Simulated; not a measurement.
# The substitutional impurity As_O in ZnP2O6 (C2/c) at charge 0

Aim: the structure, spin and electronic states of As_O in ZnP2O6 (C2/c) with charge 0. The model is a cell of 72 host atoms with 1 O taken out and 1 As put in.

Main program and level: unnamed code; plane-wave PAW DFT, PBEsol; relaxation and single points of a defect supercell.

## Step 1: Set-up

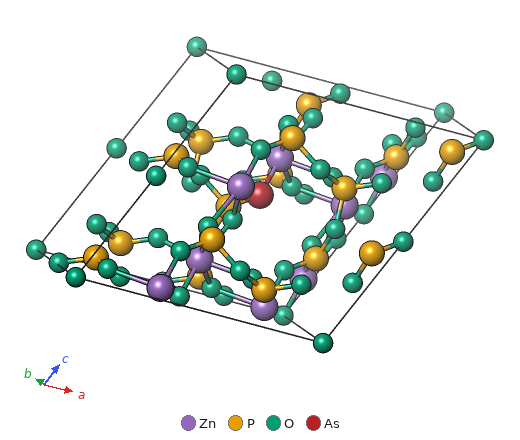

The starting structure, seen from a free direction (zinc purple, phosphorus orange, oxygen teal, arsenic red). Bonds to atoms that aren't drawn are left out. Some periodic images of atoms are drawn too.

The cell holds 72 atoms: 8 Zn, 16 P, 47 O and 1 As. Its edges and angles: a = 10.196 Å, b = 9.464 Å, c = 13.214 Å, α = 50.2°, β = 61.9°, γ = 84.4°. It derives from ZnP2O6 (space group C2/c). Nearest the centre at fractional (0.351, 0.457, 0.393): As33 at 0.00 Å, P17 at 1.49 Å, Zn6 at 2.00 Å, O61 at 2.50 Å, O49 at 2.50 Å, O69 at 2.59 Å, O42 at 2.91 Å, O68 at 2.94 Å.

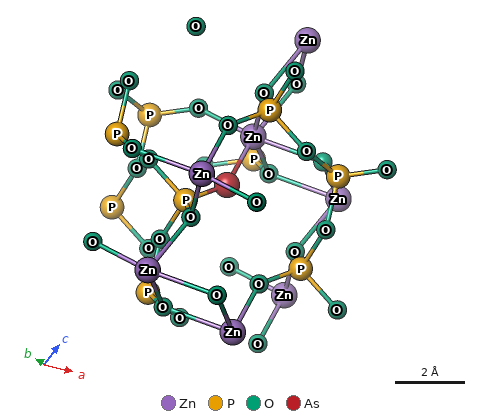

The atoms within 5 Å of the centre. Bonds to atoms that aren't drawn are left out.

Screening for the image-charge correction: ε∞ = (2.92, 3.00, 2.95), ε0 = principal values (6.01, 7.97, 7.97), from a response run on this crystal (DFPT, PBEsol) at that run's own cell.

The cell's shortest repeat is 9.5 Å.

The total moment is held at 1 μB.

## Step 2: Geometry, PBEsol

Each atom starts 0.05 Å or so off its site in a random direction. Forces are taken at one point at (¼, ¼, ¼). The electron count is odd, so at least one spin is unpaired; this run locks the moment at 1 μB.

Input file q0_M1.relax/input.yaml:

```yaml
crystal:
  lattice:
    - [-1.57311879, 8.88955154, 4.73855647]
    - [8.20324943, 0.0, 4.7203215]
    - [9.77636822, 8.88955154, -0.01823498]
  atoms:
    - { symbol: Zn, position: [0.18413438, 0.06586562, 0.43413438] }
    - { symbol: Zn, position: [0.18413438, 0.06586562, 0.93413438] }
    - { symbol: Zn, position: [0.68413438, 0.56586562, 0.43413438] }
    - { symbol: Zn, position: [0.68413438, 0.56586562, 0.93413438] }
    - { symbol: Zn, position: [0.31586562, 0.43413438, 0.06586562] }
    - { symbol: Zn, position: [0.31586562, 0.43413438, 0.56586562] }
    - { symbol: Zn, position: [0.81586562, 0.93413438, 0.06586562] }
    - { symbol: Zn, position: [0.81586562, 0.93413438, 0.56586562] }
    - { symbol: P, position: [0.21996012, 0.02428816, 0.1899619] }
    - { symbol: P, position: [0.21996012, 0.02428816, 0.6899619] }
    - { symbol: P, position: [0.71996012, 0.52428816, 0.1899619] }
    - { symbol: P, position: [0.71996012, 0.52428816, 0.6899619] }
    - { symbol: P, position: [0.4399619, 0.81578982, 0.46996012] }
    - { symbol: P, position: [0.4399619, 0.81578982, 0.96996012] }
    - { symbol: P, position: [0.9399619, 0.31578982, 0.46996012] }
    - { symbol: P, position: [0.9399619, 0.31578982, 0.96996012] }
    - { symbol: P, position: [0.28003988, 0.47571184, 0.3100381] }
    - { symbol: P, position: [0.28003988, 0.47571184, 0.8100381] }
    - { symbol: P, position: [0.78003988, 0.97571184, 0.3100381] }
    - { symbol: P, position: [0.78003988, 0.97571184, 0.8100381] }
    - { symbol: P, position: [0.0600381, 0.68421018, 0.03003988] }
    - { symbol: P, position: [0.0600381, 0.68421018, 0.53003988] }
    - { symbol: P, position: [0.5600381, 0.18421018, 0.03003988] }
    - { symbol: P, position: [0.5600381, 0.18421018, 0.53003988] }
    - { symbol: O, position: [0.14922367, 0.0433204, 0.10707653] }
    - { symbol: O, position: [0.14922367, 0.0433204, 0.60707653] }
    - { symbol: O, position: [0.64922367, 0.5433204, 0.10707653] }
    - { symbol: O, position: [0.64922367, 0.5433204, 0.60707653] }
    - { symbol: O, position: [0.35707653, 0.95037941, 0.39922367] }
    - { symbol: O, position: [0.35707653, 0.95037941, 0.89922367] }
    - { symbol: O, position: [0.85707653, 0.45037941, 0.39922367] }
    - { symbol: O, position: [0.85707653, 0.45037941, 0.89922367] }
    - { symbol: O, position: [0.35077633, 0.4566796, 0.39292347] }
    - { symbol: O, position: [0.35077633, 0.4566796, 0.89292347] }
    - { symbol: O, position: [0.85077633, 0.9566796, 0.39292347] }
    - { symbol: O, position: [0.85077633, 0.9566796, 0.89292347] }
    - { symbol: O, position: [0.14292347, 0.54962059, 0.10077633] }
    - { symbol: O, position: [0.14292347, 0.54962059, 0.60077633] }
    - { symbol: O, position: [0.64292347, 0.04962059, 0.10077633] }
    - { symbol: O, position: [0.64292347, 0.04962059, 0.60077633] }
    - { symbol: O, position: [0.19737734, 0.14712822, 0.22947684] }
    - { symbol: O, position: [0.19737734, 0.14712822, 0.72947684] }
    - { symbol: O, position: [0.69737734, 0.64712822, 0.22947684] }
    - { symbol: O, position: [0.69737734, 0.64712822, 0.72947684] }
    - { symbol: O, position: [0.47947684, 0.6760176, 0.44737734] }
    - { symbol: O, position: [0.47947684, 0.6760176, 0.94737734] }
    - { symbol: O, position: [0.97947684, 0.1760176, 0.44737734] }
    - { symbol: O, position: [0.97947684, 0.1760176, 0.94737734] }
    - { symbol: O, position: [0.09663666, 0.44198595, 0.40989306] }
    - { symbol: O, position: [0.09663666, 0.44198595, 0.90989306] }
    - { symbol: O, position: [0.59663666, 0.94198595, 0.40989306] }
    - { symbol: O, position: [0.59663666, 0.94198595, 0.90989306] }
    - { symbol: O, position: [0.15989306, 0.80148433, 0.34663666] }
    - { symbol: O, position: [0.15989306, 0.80148433, 0.84663666] }
    - { symbol: O, position: [0.65989306, 0.30148433, 0.34663666] }
    - { symbol: O, position: [0.65989306, 0.30148433, 0.84663666] }
    - { symbol: O, position: [0.40336334, 0.05801405, 0.09010694] }
    - { symbol: O, position: [0.40336334, 0.05801405, 0.59010694] }
    - { symbol: O, position: [0.90336334, 0.55801405, 0.09010694] }
    - { symbol: O, position: [0.90336334, 0.55801405, 0.59010694] }
    - { symbol: O, position: [0.34010694, 0.69851567, 0.15336334] }
    - { symbol: O, position: [0.34010694, 0.69851567, 0.65336334] }
    - { symbol: O, position: [0.84010694, 0.19851567, 0.15336334] }
    - { symbol: O, position: [0.84010694, 0.19851567, 0.65336334] }
    - { symbol: O, position: [0.02052316, 0.8239824, 0.05262266] }
    - { symbol: O, position: [0.02052316, 0.8239824, 0.55262266] }
    - { symbol: O, position: [0.52052316, 0.3239824, 0.05262266] }
    - { symbol: O, position: [0.52052316, 0.3239824, 0.55262266] }
    - { symbol: O, position: [0.30262266, 0.35287178, 0.27052316] }
    - { symbol: O, position: [0.30262266, 0.35287178, 0.77052316] }
    - { symbol: O, position: [0.80262266, 0.85287178, 0.27052316] }
    - { symbol: O, position: [0.80262266, 0.85287178, 0.77052316] }
  supercell: [1, 1, 1]
  defects: [{ substitution: { at: 32, symbol: As } }]
basis:
  ecutwfc: 420
  xc_grid: 2
hamiltonian:
  xc: pbesol
kpoints:
  mp_grid: { grid: [1, 1, 1], shift: [0.25, 0.25, 0.25] }
magnetization:
  spin_polarized: true
  initial_magnetization: 1
  spin_locking: { lock_magnetization: hard }
scf:
  occupations: { method: fixed }
  max_iter: 60
output:
  forces: true
  charged_corrections:
    epsilon: [2.92, 3.0, 2.95]
    static_epsilon: [[6.07, 0.0, -0.33], [0.0, 7.97, 0.0], [-0.33, 0.0, 7.91]]
relax:
  f_tol: 0.02
  max_steps: 80
  random_displacement: { amplitude: 0.05, seed: 4096 }
checkpoint:
  write: "../q0_M1.relax.run"
  compress: false
  write_wavefunctions: true
  write_every: 100000
```

Command:

```console
> dft run input.yaml --threads 4 --pin off --max-ram 7536MiB --backend cpu --events-out ev --progress --plain --runs-dir out
```

Numbers of over 12 decimals in the logs are rounded to 6 here.

The program printed:

```text
[... repeated set-up lines and file paths are left out, and long positions are rounded to six places ...]
Engine: dft, aarch64-unknown-linux-gnu
Pseudopotentials: kind: paw
Pseudopotential: Zn, paw, valence charge 12, recommended cutoff 420 eV (normal), Zn.paw
Pseudopotential: P, paw, valence charge 5, recommended cutoff 420 eV (normal), P.paw
Pseudopotential: O, paw, valence charge 6, recommended cutoff 420 eV (normal), O.paw
Pseudopotential: As, paw, valence charge 15, recommended cutoff 420 eV (normal), As.paw
Functional definition: PBEsol
  exchange = pbesol_x
  correlation = pbesol_c
Crystal: 72 atoms, lattice volume = 823.122 Å³
Basis set: ecut = 420 eV, 16069 PW (Γ), exchange–correlation on 144×128×180 points (8 copies of the dense FFT grid, shifted against one another)
Bands: 309, of which v1, the nominal top of the filled ones, is band 237 counted from 1 (236 counted from 0)
Symmetry: 1 space group operations
k-points: 1
Non-local potential: Zn, projectors of the file, l = 0: 2, l = 1: 2, l = 2: 3, l = 3: 1
Non-local potential: P, projectors of the file, l = 0: 2, l = 1: 2, l = 2: 2
Non-local potential: O, projectors of the file, l = 0: 2, l = 1: 2, l = 2: 1
Non-local potential: As, projectors of the file, l = 0: 2, l = 1: 2, l = 2: 3, l = 3: 1
PAW form: soft (Blöchl's): semilocal exchange-correlation on the pseudo side does not see the compensation charge
PAW frozen core: Zn, regenerated for the run's functional, and the local potential with it (the file was generated under x = pbe(κ = 0.804, μ = 0.219515), c = pbe(β = 0.066725))
PAW frozen core: P, regenerated for the run's functional, and the local potential with it (the file was generated under x = pbe(κ = 0.804, μ = 0.219515), c = pbe(β = 0.066725))
PAW frozen core: O, regenerated for the run's functional, and the local potential with it (the file was generated under x = pbe(κ = 0.804, μ = 0.219515), c = pbe(β = 0.066725))
PAW frozen core: As, regenerated for the run's functional, and the local potential with it (the file was generated under x = pbe(κ = 0.804, μ = 0.219515), c = pbe(β = 0.066725))
PAW one-centre angular grid: Zn, 590 points (default); XC on 64 Gauss nodes
PAW one-centre angular grid: P, 110 points (default); XC on 64 Gauss nodes
PAW one-centre angular grid: O, 110 points (default); XC on 64 Gauss nodes
PAW one-centre angular grid: As, 590 points (default); XC on 64 Gauss nodes
Initial density: superposition of atomic densities (chi_scale 0.1, normalization cell, long waves kept (reshape's long-wave potential 0.89 eV rms))
Starting moments: Σ|m| = 1 μB on 72 of 72 sites
Initial wavefunctions: pseudopotential atomic-orbital guess
Functional: x = pbesol(κ = 0.804, μ = 0.123457), c = pbesol(β = 0.046)
SCF iter   1: F=—  HF=-69318.847391 eV  |F-HF|=—  |Δ(HF+E_count)|=         —  Δρ=6.32e-2 (↑6.17e-2 ↓6.32e-2)  dr2=1.51e2  dr2_m=2.67e-1  M=1.000 μB ∫|m|=1.050 μB  β_m=0.30  ethr=3.10e-3  ⟨swp⟩=7.0  Hψ=2390  notcnv=0  defer=138
preconditioner: auto → Resta (q_TF=auto, 2.488 Å⁻¹)  ε∞=3.6  [insulator: Δε(μ)=0.185 eV  Ē_g=17.288 eV  n_scr=204 (ndim 8)  ℏωp=27.8 eV  f_vac=0.061  ε∞_Penn≈3.6]
spin=Collinear: Resta preconditioning applied to the charge; magnetization (m = ρ↑ − ρ↓) channel mixes plain (no charge-response kernel on spin).
SCF iter   2: F=—  HF=-69286.034282 eV  |F-HF|=—  |Δ(HF+E_count)|=    3.28e1  Δρ=3.58e-2 (↑3.49e-2 ↓3.58e-2)  dr2=5.41e1  dr2_m=1.15e-1  M=1.000 μB ∫|m|=1.070 μB  β_m=0.46  ethr=3.10e-3  ⟨swp⟩=4.0  Hψ=1132  notcnv=0  defer=140
SCF iter   3: F=—  HF=-69271.153768 eV  |F-HF|=—  |Δ(HF+E_count)|=    1.49e1  Δρ=1.64e-2 (↑1.35e-2 ↓1.64e-2)  dr2=5.87e0  dr2_m=1.66e-1  M=1.000 μB ∫|m|=1.146 μB  β_m=0.49  ethr=3.10e-3  ⟨swp⟩=4.5  Hψ=1085  notcnv=0  defer=140
SCF iter   4: F=—  HF=-69269.677761 eV  |F-HF|=—  |Δ(HF+E_count)|=    1.48e0  Δρ=6.83e-3 (↑5.78e-3 ↓6.83e-3)  dr2=9.58e-1  dr2_m=5.87e-2  M=1.000 μB ∫|m|=1.137 μB  β_m=0.58  ethr=1.24e-3  ⟨swp⟩=3.5  Hψ=1128  notcnv=0  defer=140
SCF iter   5: F=—  HF=-69269.609119 eV  |F-HF|=—  |Δ(HF+E_count)|=   6.86e-2  Δρ=2.82e-3 (↑2.09e-3 ↓2.82e-3)  dr2=1.72e-1  dr2_m=7.36e-3  M=1.000 μB ∫|m|=1.103 μB  β_m=0.68  ethr=2.03e-4  ⟨swp⟩=4.5  Hψ=819  notcnv=0  defer=141
SCF iter   6: F=—  HF=-69269.633279 eV  |F-HF|=—  |Δ(HF+E_count)|=   2.42e-2  Δρ=1.01e-3 (↑1.01e-3 ↓9.81e-4)  dr2=3.11e-2  dr2_m=3.49e-4  M=1.000 μB ∫|m|=1.081 μB  β_m=0.69  ethr=3.64e-5  ⟨swp⟩=3.5  Hψ=1015  notcnv=0  defer=141
SCF iter   7: F=—  HF=-69269.633923 eV  |F-HF|=—  |Δ(HF+E_count)|=   6.44e-4  Δρ=4.50e-4 (↑4.13e-4 ↓4.50e-4)  dr2=5.64e-3  dr2_m=4.31e-5  M=1.000 μB ∫|m|=1.074 μB  β_m=0.68  ethr=6.57e-6  ⟨swp⟩=3.5  Hψ=1079  notcnv=0  defer=141
SCF iter   8: F=—  HF=-69269.635047 eV  |F-HF|=—  |Δ(HF+E_count)|=   1.12e-3  Δρ=1.74e-4 (↑1.62e-4 ↓1.74e-4)  dr2=8.32e-4  dr2_m=2.71e-6  M=1.000 μB ∫|m|=1.071 μB  β_m=0.78  ethr=1.19e-6  ⟨swp⟩=3.0  Hψ=1109  notcnv=0  defer=141
SCF iter   9: F=—  HF=-69269.635914 eV  |F-HF|=—  |Δ(HF+E_count)|=   8.67e-4  Δρ=1.17e-4 (↑1.08e-4 ↓1.17e-4)  dr2=3.45e-4  dr2_m=1.06e-6  M=1.000 μB ∫|m|=1.071 μB  β_m=0.69  ethr=1.76e-7  ⟨swp⟩=3.0  Hψ=1096  notcnv=0  defer=141
[...]
relax step   8: F+E_penalty+E_count = -69283.96735623 eV  Δ(F+E_penalty+E_count) = -6.932e-2 eV  max|allowed force component| = 3.894e-1 eV/Å  Δτ_max = 0.1950 Å  (7 SCF iters, dr2 threshold 1.00e-4 eV, accepted)
relax step   9: F+E_penalty+E_count = -69284.04060646 eV  Δ(F+E_penalty+E_count) = -7.325e-2 eV  max|allowed force component| = 3.416e-1 eV/Å  Δτ_max = 0.1925 Å  (6 SCF iters, dr2 threshold 1.00e-4 eV, accepted)
relax step  10: F+E_penalty+E_count = -69284.08740234 eV  Δ(F+E_penalty+E_count) = -4.680e-2 eV  max|allowed force component| = 5.401e-1 eV/Å  Δτ_max = 0.1762 Å  (7 SCF iters, dr2 threshold 8.98e-5 eV, accepted)
relax step  11: F+E_penalty+E_count = -69283.99426005 eV  Δ(F+E_penalty+E_count) = +9.314e-2 eV  max|allowed force component| = 1.258e0 eV/Å  Δτ_max = 0.2000 Å  (7 SCF iters, dr2 threshold 1.00e-4 eV, rejected (line search))
relax step  12: F+E_penalty+E_count = -69284.13605016 eV  Δ(F+E_penalty+E_count) = -4.865e-2 eV  max|allowed force component| = 3.149e-1 eV/Å  Δτ_max = 0.1000 Å  (11 SCF iters, accepted)
relax step  13: F+E_penalty+E_count = -69284.13328895 eV  Δ(F+E_penalty+E_count) = +2.761e-3 eV  max|allowed force component| = 4.641e-1 eV/Å  Δτ_max = 0.0594 Å  (7 SCF iters, dr2 threshold 3.37e-5 eV, rejected (line search))
relax step  14: F+E_penalty+E_count = -69284.14761666 eV  Δ(F+E_penalty+E_count) = -1.157e-2 eV  max|allowed force component| = 9.969e-2 eV/Å  Δτ_max = 0.0297 Å  (9 SCF iters, accepted)
relax step  15: F+E_penalty+E_count = -69284.14917014 eV  Δ(F+E_penalty+E_count) = -1.553e-3 eV  max|allowed force component| = 4.839e-2 eV/Å  Δτ_max = 0.0169 Å  (7 SCF iters, dr2 threshold 9.96e-7 eV, accepted)
[...]
relax step  16: F+E_penalty+E_count = -69284.14999075 eV  Δ(F+E_penalty+E_count) = -8.206e-4 eV  max|allowed force component| = 1.864e-2 eV/Å  Δτ_max = 0.0053 Å  (7 SCF iters, accepted)
NSCF: frozen V_eff on 1 k-points
the band table was solved once a step of the walk had ended and its energy, with any forces and stress, was formed, with the checks that follow a solve (2898 applications of the Hamiltonian). They found nothing against the state; [...]
SCF converged after 7 iterations
Stability checked in part: among states of this total moment the steps that led to this state did not find it unstable. No probe was made; neither looks for a lower state of another moment (fixed_total_moment; see scf.lower_state_search)
Magnetization: 1.0000 μB (237.0000 up, 236.0000 down)
Absolute magnetization: 1.0732 μB (∫|ρ↑−ρ↓|, with the PAW one-centre terms)
Spin contamination: 0.0025 ħ² per cell (⟨S²⟩ above its minimum at these occupations)
Per-site moments (μB) at R_I (Å): [(0.000206683, 0.819655), (8.701345888290695e-5, 0.827496), (0.000101948, 0.821625), [... 69 left out ...]
Free energy (F): -69284.149991 eV
Harris-Foulkes:  -69284.149991 eV  (|F-HF|=2.07e-8)
Internal energy: -69284.149991 eV  (E = F + TS)
E sigma→0 (E₀):  -69284.149991 eV
Fermi energy:    6.823352 (↑ 6.823352, ↓ 6.654453) eV
--- Per-component energies (eV) ---
  E_band       = -1263.922349
  E_kinetic    = 10730.312660
  E_local      = -39219.178094  (includes V_loc(G=0)·N_el)
  E_nonlocal   = 7089.752986
  E_hartree    = 15447.568764
  E_xc         = -5583.692388
  E_vxc        = -5890.431008  (∫ρ·V_xc dr)
  E_paw        = -32230.886159  (= ΣΔE_a)
  E_vpaw       = -4869.630095  (= ΣTr[D̂ρ^β])
  E_aug_tail   = 0.114437  (compensation charges beyond the density's cutoff)
  E_ewald      = -25527.883534
  E_core_change = 9.741337  (= ΣΔE_core)
  E_smearing   = -0.000000  (= −TS)
  E_closure    = 0.000000  (closes the sum)
  Σ components = -69284.149991   (vs F -69284.149991, Δ=0.00e0)
--- Forces (eV/Å), atoms counted from 1 ---
  atom   1  Zn    -0.00301461    -0.00055317    -0.00012368
  atom   2  Zn    -0.00045608    -0.00014756    -0.00512480
  [... 3 atoms left out ...]
  atom   6  Zn     0.00024156     0.00051267     0.00361916
  [... 10 atoms left out ...]
  atom  17  P     -0.00078056     0.01666734    -0.01113253
  [... 8 atoms left out ...]
  atom  26  O      0.00477028     0.00996137    -0.00148595
  [... 6 atoms left out ...]
  atom  33  As    -0.00055822    -0.00374845    -0.00561675
  [... 8 atoms left out ...]
  atom  42  O     -0.00760512     0.00240565    -0.00045645
  atom  43  O     -0.00468106     0.01474747    -0.00127112
  [... 5 atoms left out ...]
  atom  49  O      0.01221543     0.00069858     0.00777909
  [... 11 atoms left out ...]
  atom  61  O     -0.00937494    -0.01379396     0.01126912
  [... 6 atoms left out ...]
  atom  68  O      0.00842133    -0.00333275     0.00144195
  atom  69  O     -0.00612980    -0.00622315     0.00309943
  [... 3 atoms left out ...]
  max |Σ_I F_I| component: 5.10e-5 eV/Å
--- Band table (eV) ---
  k-point 0 ↑: bands = ["-27.6758", "-27.6640", "-27.4845", "-27.4619", [... 301 left out ...] "15.6711", "15.7455", "15.8234", "15.8921"]
  k-point 0 ↓: bands = ["-27.5810", "-27.5522", "-27.4454", "-27.3740", [... 301 left out ...] "15.6848", "15.7572", "15.8312", "15.8993"]
--- Relaxed structure (16 steps of the walk, 14 accepted, 0 SCFs on fresh bases) ---
  F+E_penalty+E_count = -69284.14999075 eV   max|allowed force component| = 1.864e-2 eV/Å
  atoms:
    - { symbol: Zn, position: [0.184883, 0.067990, 0.431902] }
    - { symbol: Zn, position: [0.185206, 0.058310, 0.936171] }
    [... 3 atoms left out ...]
    - { symbol: Zn, position: [0.298868, 0.421388, 0.582459] }
    [... 10 atoms left out ...]
    - { symbol: P, position: [0.268801, 0.495799, 0.291205] }
    [... 8 atoms left out ...]
    - { symbol: O, position: [0.150076, 0.055523, 0.598966] }
    [... 6 atoms left out ...]
    - { symbol: As, position: [0.418130, 0.609487, 0.314560] }
    [... 8 atoms left out ...]
    - { symbol: O, position: [0.187944, 0.140797, 0.734628] }
    - { symbol: O, position: [0.712947, 0.643550, 0.226266] }
    [... 5 atoms left out ...]
    - { symbol: O, position: [0.085866, 0.435333, 0.415600] }
    [... 11 atoms left out ...]
    - { symbol: O, position: [0.293094, 0.705745, 0.131324] }
    [... 6 atoms left out ...]
    - { symbol: O, position: [0.528129, 0.319388, 0.554511] }
    - { symbol: O, position: [0.294342, 0.358007, 0.264504] }
    [... 3 atoms left out ...]
```

Run time: 7.7 min. Hardware: 4 threads of Arm Neoverse V1, shared host; peak memory 3 GiB.

Relaxation path:

```
step  energy less that of the first step (eV)  largest force component (eV/Å)
   1                                   0.0000                         43.5523
   2                                  -9.7785                          8.4036
   3                                 -12.7826                          2.2514
   4                                 -13.7323                          1.0583
   5                                 -14.0709                          0.4217
   6                                 -14.1947                          0.3249
   7                                 -14.2620                          0.4135
   8                                 -14.3313                          0.3894
   9                                 -14.4046                          0.3416
  10                                 -14.4514                          0.5401
  11                                 -14.3583                          1.2578
  12                                 -14.5000                          0.3149
  13                                 -14.4973                          0.4641
  14                                 -14.5116                          0.0997
  15                                 -14.5132                          0.0484
  16                                 -14.5140                          0.0186
```

Relaxation steps 11, 13 were tried and not accepted.

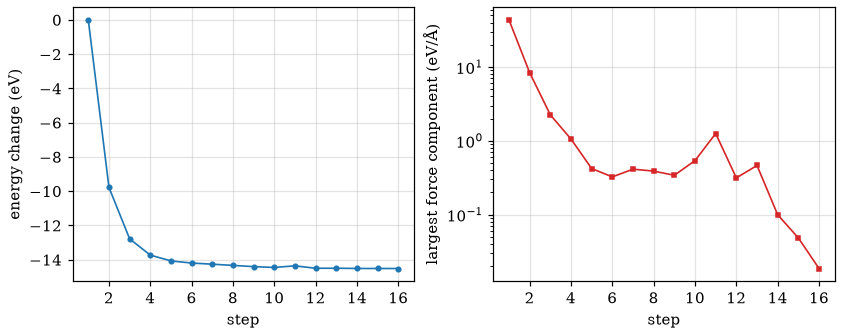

Energy and largest force along the relaxation.

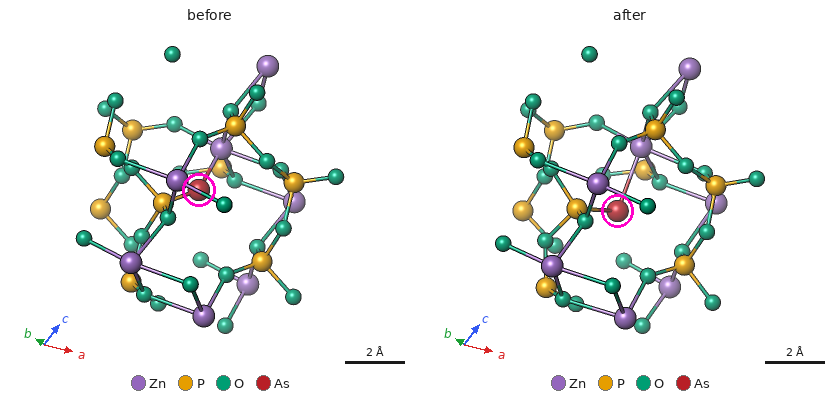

Before and after: the atoms that start within 5 Å of the centre. As33, which moves most, is ringed if it is among them. Bonds to atoms that aren't drawn are left out.

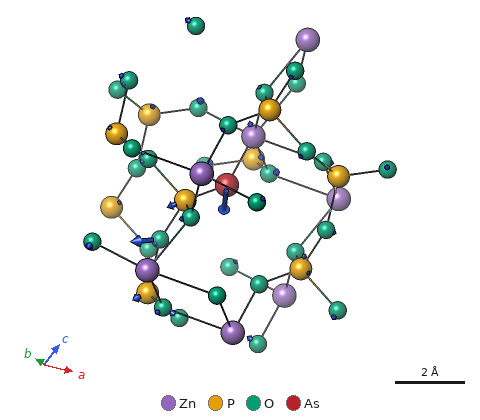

Displacements in the relaxation from the typed sites near the centre, exaggerated, the mean shift taken out; the longest in the cell stands for 1.12 Å. Bonds to atoms that aren't drawn are left out.

The atoms that moved most (Å, from the sites as typed, ahead of the random displacement, the mean shift of all atoms taken out):

```
atom      dx      dy      dz  length
As33   0.387  -0.096   1.050   1.123
 O61  -0.077  -0.612  -0.180   0.643
 O30  -0.196  -0.240   0.129   0.335
 P17   0.003  -0.265   0.050   0.270
 P14  -0.095  -0.231  -0.016   0.250
 O38   0.192   0.094  -0.014   0.214
 O37  -0.167  -0.097  -0.046   0.198
 O45   0.076   0.156   0.071   0.188
```

The largest force component ends at 0.0186 eV/Å, within the tolerance of 0.02 eV/Å. The energy fell by 14.51 eV, counted from the randomly displaced start.

Neighbours of As33 at the end:

```csv
atom,distance (Å)
P17,2.182
Zn6,2.338
O43,2.627
O45,2.699
O61,2.859
O27,3.041
O53,3.048
P11,3.111
O49,3.160
```

[end of part 1 of 2]

[Logs are printed without paths, hosts, clocks, repeated set-up lines and the standing remarks that a program may print on its own settings, such as how far it seeks lower states.]

[Hosts, paths, dates, database ids (printed as entryN), source tags and the programs' standing remarks are cut or masked in the printed files.]

[A defect's name tells the site on which it was built; relaxed atoms can leave that site.]

[For some hosts the program warned that the k-mesh of the response run may be too coarse for force constants and the static dielectric constant; such warnings are not shown here.]
